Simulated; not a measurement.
# Se on the O site in BaO: how the atoms around it move

Se on the O site in BaO, a crystal with space group Fm3̄m: neutral, in a supercell of 54 atoms. The atoms were relaxed with r²SCAN.

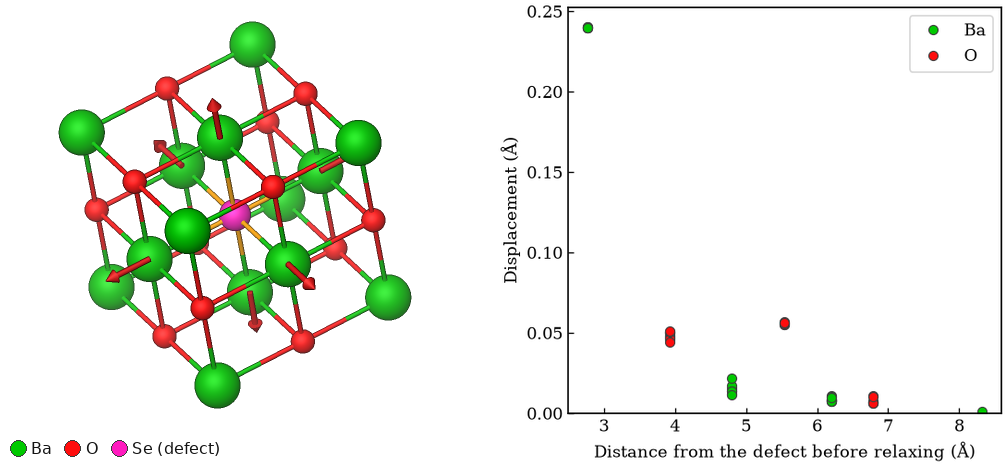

Left: the surroundings of the defect before relaxing, with arrows 6 times as long as the displacements. Right: how far each other atom moves.

The nearest neighbours of the Se atom are six Ba. Their distance from it grows from 2.77 to 3.01 Å on average. The largest displacement of another atom is 0.24 Å; beyond 5.9 Å, half the shortest distance between a defect and its periodic image, no atom moves by more than 0.02 Å.

Measured cost: 2.3 min on 4 threads of Arm Neoverse V2, shared host (relaxation of atoms, r2SCAN, Ba27SeO26, 54 atoms, k-mesh 1×1×1, cutoff 500 eV).
